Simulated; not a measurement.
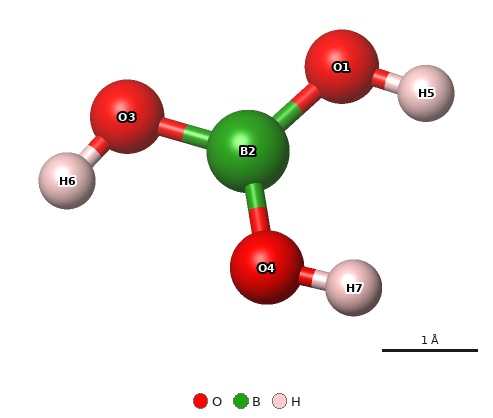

**Figure 1.** The input geometry (ball-and-stick view, seen at a tilt; atoms are numbered from 1 in the order of the input). Bond lengths as drawn: B–O 1.36 to 1.38 Å and H–O 0.96 Å.

**BH$_{3}$O$_{3}$: geometry relaxation**

System: BH$_{3}$O$_{3}$.
Method: RKS PBE0-D4/def2-TZVP.

Figures and captions count atoms from 1; the log counts them from 0 in places.

Input
```yaml
crystal:
  periodic: [false, false, false]
  atoms:
    - {symbol: O, position_ang: [0.244898, 1.280486, 0.373420]}
    - {symbol: B, position_ang: [-0.138583, 0.108874, 0.963761]}
    - {symbol: O, position_ang: [-0.363449, 0.148098, 2.304683]}
    - {symbol: O, position_ang: [-0.310644, -1.087989, 0.306159]}
    - {symbol: H, position_ang: [0.396491, 1.225637, -0.569832]}
    - {symbol: H, position_ang: [-0.628029, -0.709115, 2.643857]}
    - {symbol: H, position_ang: [-0.140841, -1.066917, -0.635938]}
basis:
  gaussian: {orbitals: def2-TZVP}
hamiltonian: {xc: pbe0, dispersion: d4}
relax: {f_tol: 0.005, max_steps: 200}
```

Hardware: 4 threads of Arm Neoverse V1, 23 GiB of memory available, shared host.

Launch command:
```bash
dft run in.yaml --threads 4 --pin off --events-out ev --progress --plain --max-ram 9574MiB
```

The program's output
```
Functional definition: PBE0
  name "PBE0"
  cite "Adamo & Barone, J. Chem. Phys. 110, 6158 (1999) doi:10.1063/1.478522"
  cite "Perdew, Burke & Ernzerhof, Phys. Rev. Lett. 77, 3865 (1996) doi:10.1103/PhysRevLett.77.3865"
  parent pbe
  parameter a = 0.25
  parameter kappa = 0.804
  parameter beta = 0.06672455060314922
  exchange = (1 - a)*pbe_x(kappa = kappa, mu = beta*pi^2/3) + a*exact_x
  correlation = pbe_c(beta = beta)
754 factors; their error is unknown
mean field evaluation 1: about -6856.7269 eV, gradient 7.8e1 eV
mean field evaluation 2: about -6847.6325 eV, gradient 1.1e2 eV
mean field evaluation 4: about -6866.0536 eV, gradient 3.2e0 eV
mean field evaluation 8: about -6866.0680 eV, gradient 2.8e-2 eV
mean field evaluation 16: about -6866.0821 eV, gradient 3.6e-5 eV
mean field -6866.08207516 eV, -252.3238622647 hartree, gradient 3.6e-5 eV, S^2 0.000000; 0 other end points of the search recorded, 0 dependent functions left out
the calculation of the forces begins
reference -6866.08210021 eV, -252.3238631852 hartree; 16, 16 occupied and 126, 126 virtual orbitals, 754 factors
relax step   1: F+E_penalty+E_count = -6866.15180191 eV  Δ(F+E_penalty+E_count) = +0.000e0 eV  max|allowed force component| = 2.625e-2 eV/Å  Δτ_max = 0.0000 Å  (26 SCF iters, accepted)
these checks for a lower state are left out or cut short: starts, cluster_reference, orbital_swaps, neighbouring_geometries, increment
754 factors; their error is unknown
mean field -6866.08220851 eV, -252.3238671650 hartree, gradient 1.8e-5 eV, S^2 0.000000; 0 other end points of the search recorded, 0 dependent functions left out
the calculation of the forces begins
reference -6866.08223356 eV, -252.3238680857 hartree; 16, 16 occupied and 126, 126 virtual orbitals, 754 factors
relax step   2: F+E_penalty+E_count = -6866.15192923 eV  Δ(F+E_penalty+E_count) = -1.273e-4 eV  max|allowed force component| = 1.790e-2 eV/Å  Δτ_max = 0.0035 Å  (31 SCF iters, accepted)
these checks for a lower state are left out or cut short: starts, cluster_reference, orbital_swaps, neighbouring_geometries, increment
754 factors; their error is unknown
mean field -6866.08229040 eV, -252.3238701743 hartree, gradient 1.8e-5 eV, S^2 0.000000; 0 other end points of the search recorded, 0 dependent functions left out
the calculation of the forces begins
reference -6866.08231546 eV, -252.3238710955 hartree; 16, 16 occupied and 126, 126 virtual orbitals, 754 factors
relax step   3: F+E_penalty+E_count = -6866.15200003 eV  Δ(F+E_penalty+E_count) = -7.080e-5 eV  max|allowed force component| = 2.932e-2 eV/Å  Δτ_max = 0.0073 Å  (32 SCF iters, accepted)
these checks for a lower state are left out or cut short: starts, cluster_reference, orbital_swaps, neighbouring_geometries, increment
754 factors; their error is unknown
mean field evaluation 32: about -6866.0695 eV, gradient 1.7e-4 eV
mean field -6866.08232743 eV, -252.3238715354 hartree, gradient 1.8e-5 eV, S^2 0.000000; 0 other end points of the search recorded, 0 dependent functions left out
the calculation of the forces begins
reference -6866.08235250 eV, -252.3238724566 hartree; 16, 16 occupied and 126, 126 virtual orbitals, 754 factors
relax step   4: F+E_penalty+E_count = -6866.15203861 eV  Δ(F+E_penalty+E_count) = -3.858e-5 eV  max|allowed force component| = 3.227e-3 eV/Å  Δτ_max = 0.0020 Å  (32 SCF iters, accepted)
```

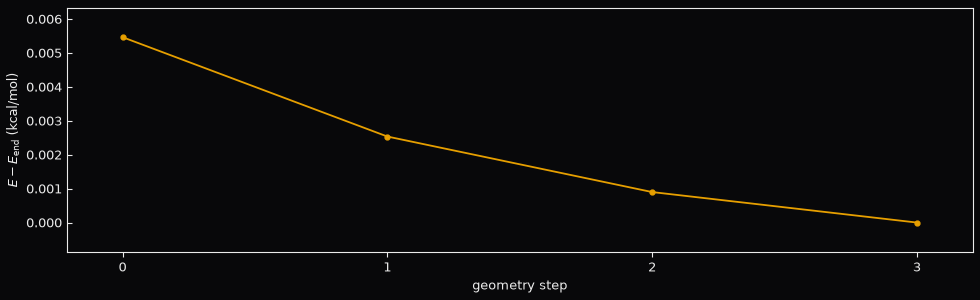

**Figure 2.** Progress of the relaxation, step by step (the first geometry is step 0 here and step 1 in the log). After 3 geometry steps the energy has fallen by 0.01 kcal/mol. Largest force component: 0.026 eV/Å at the start, 0.0032 eV/Å at the end. The largest moves after the best rigid fit, 0.010 Å, are those of H5 and H7. By element the largest moves are H 0.010 Å, O 0.001 Å, B 0.001 Å. (Atoms are counted from 1 in the order of the input.)

```
754 factors; their error is unknown
mean field -6866.08232743 eV, -252.3238715354 hartree, gradient 1.8e-5 eV, S^2 0.000000; 1 other end points of the search recorded, 0 dependent functions left out
the calculation of the forces begins
reference -6866.08235250 eV, -252.3238724566 hartree; 16, 16 occupied and 126, 126 virtual orbitals, 754 factors
Total energy: -6866.15206368 eV, -252.3264342952 hartree
Atom 0 at     0.245029     1.281426     0.374417 Å, force     0.000273     0.000360    -0.001101 eV/Å
Atom 1 at    -0.138469     0.108778     0.962475 Å, force    -0.000850    -0.000352     0.003227 eV/Å
Atom 2 at    -0.363203     0.148126     2.303274 Å, force     0.000132     0.000207    -0.000384 eV/Å
Atom 3 at    -0.310885    -1.089124     0.307035 Å, force     0.000148    -0.000227    -0.001358 eV/Å
Atom 4 at     0.398631     1.235492    -0.568726 Å, force     0.000151     0.000154    -0.000161 eV/Å
Atom 5 at    -0.627846    -0.708849     2.643010 Å, force     0.000135     0.000041    -0.000175 eV/Å
Atom 6 at    -0.143414    -1.076775    -0.635375 Å, force     0.000011    -0.000182    -0.000048 eV/Å
Dipole moment:     0.023544    -0.304382    -0.552673 e Å
```

Trajectory as extended XYZ (Å, eV, eV/Å), 4 frames, from step=1 to step=4
```
7
Properties=species:S:1:pos:R:3:forces:R:3 step=1 energy=-6866.15180
O     0.2449    1.2805    0.3734    0.0006  -0.0106  -0.0120
B    -0.1386    0.1089    0.9638   -0.0074  -0.0004   0.0262
O    -0.3634    0.1481    2.3047    0.0032  -0.0002  -0.0147
O    -0.3106   -1.0880    0.3062    0.0060   0.0110  -0.0130
H     0.3965    1.2256   -0.5698    0.0051   0.0257   0.0057
H    -0.6280   -0.7091    2.6439   -0.0005  -0.0003   0.0025
H    -0.1408   -1.0669   -0.6359   -0.0071  -0.0251   0.0053
7
Properties=species:S:1:pos:R:3:forces:R:3 step=2 energy=-6866.15193
O     0.2450    1.2811    0.3738   -0.0041  -0.0173  -0.0052
B    -0.1389    0.1089    0.9633    0.0013  -0.0006   0.0115
O    -0.3633    0.1481    2.3041   -0.0003  -0.0008  -0.0066
O    -0.3108   -1.0886    0.3065    0.0042   0.0174  -0.0051
H     0.3973    1.2289   -0.5694    0.0037   0.0179   0.0024
H    -0.6278   -0.7090    2.6435   -0.0001   0.0007   0.0014
H    -0.1417   -1.0703   -0.6357   -0.0047  -0.0174   0.0017
7
Properties=species:S:1:pos:R:3:forces:R:3 step=3 energy=-6866.15200
O     0.2449    1.2816    0.3745    0.0078  -0.0083   0.0017
B    -0.1365    0.1083    0.9629   -0.0293   0.0078  -0.0164
O    -0.3636    0.1482    2.3031    0.0097  -0.0023   0.0074
O    -0.3108   -1.0893    0.3070    0.0102   0.0029   0.0025
H     0.3982    1.2361   -0.5688    0.0003  -0.0012   0.0027
H    -0.6284   -0.7087    2.6430    0.0003  -0.0001  -0.0004
H    -0.1439   -1.0772   -0.6355    0.0010   0.0012   0.0025
7
Properties=species:S:1:pos:R:3:forces:R:3 step=4 energy=-6866.15204
O     0.2450    1.2814    0.3744    0.0003   0.0004  -0.0011
B    -0.1385    0.1088    0.9625   -0.0008  -0.0004   0.0032
O    -0.3632    0.1481    2.3033    0.0001   0.0002  -0.0004
O    -0.3109   -1.0891    0.3070    0.0001  -0.0002  -0.0014
H     0.3986    1.2355   -0.5687    0.0002   0.0002  -0.0002
H    -0.6278   -0.7088    2.6430    0.0001   0.0000  -0.0002
H    -0.1434   -1.0768   -0.6354    0.0000  -0.0002   0.0000
```

Summary

```tsv
quantity	value
outcome	converged
total energy	−6866.1521 eV
mean-field energy	−6866.0824 eV
dispersion energy	−0.0697 eV
SCF solution under orbital rotations	stable
largest force (length of the vector) at the end	0.003 eV/Å
dipole moment	3.03 D
wall time	5 s (CPU time 18 s)
peak memory	0.46 GiB
```
